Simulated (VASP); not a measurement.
Consider Si.

Input file:

```
from ase.calculators.vasp import Vasp
from ase.dft.bandgap import bandgap
from ase.io import read

atoms = read('POSCAR')
calc = Vasp(
    directory='calc',
    xc='vdw-df2',
    pp='PBE',
    setups='gw',
    prec='Accurate',
    encut=550,
    ediff=1e-06,
    ismear=0,
    sigma=0.05,
    lreal=False,
    lasph=True,
    nelm=60,
    algo='Fast',
    isif=2,
    lwave=False,
    lcharg=True,
    lelf=True,
    lvhar=True,
    kpts=[12, 12, 11],
    gamma=True,
)
atoms.calc = calc

print('energy (eV):', atoms.get_potential_energy())
print('free energy (eV):', atoms.get_potential_energy(force_consistent=True))
print('forces (eV/A):')
print(atoms.get_forces())
print('stress (eV/A^3, Voigt):', atoms.get_stress())
print('Fermi level (eV):', calc.get_fermi_level())
gap, top, bottom = bandgap(calc)
print('band gap (eV):', gap, 'from (spin, k, band)', top, 'to', bottom)
```

Command:

```sh
python run.py
```

Below, planes, directions and counts refer to the conventional cell (a = 2.62 Å, b = 2.62 Å, c = 2.47 Å, α = 90.00°, β = 90.00°, γ = 120.00°).

Space group P6/mmm; a structure from a database of computed crystals, not necessarily the ambient phase; computed pressure about 11 GPa in this cell.

Method: Kohn-Sham DFT of a periodic cell, vdW-DF2, VASP PAW PBE potentials, gw, light (VASP 6.6.1).

Question: Predict the valence pseudo-density and electron localisation function between the atoms.

Answer: Si–Si (2.47 Å): ρ is about 0.48 e/Å³ halfway; the ELF peaks at about 0.90 between the atoms; a shared electron pair.

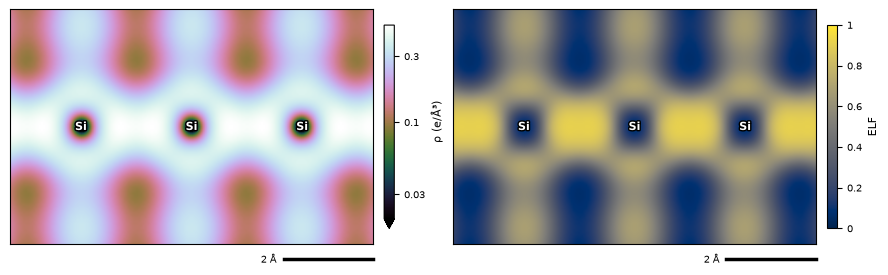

Computed valence pseudo-density and electron localisation function on the (110) plane of the conventional cell, in this order. 

In a PAW calculation such maps are meaningful between the atoms, not at the nuclei.

Time and hardware: the vdW-DF2 single point behind this needed 12 s of wall time on one MPI rank of Intel Xeon 6975P-C (Granite Rapids). The host was shared, so the time is rough.
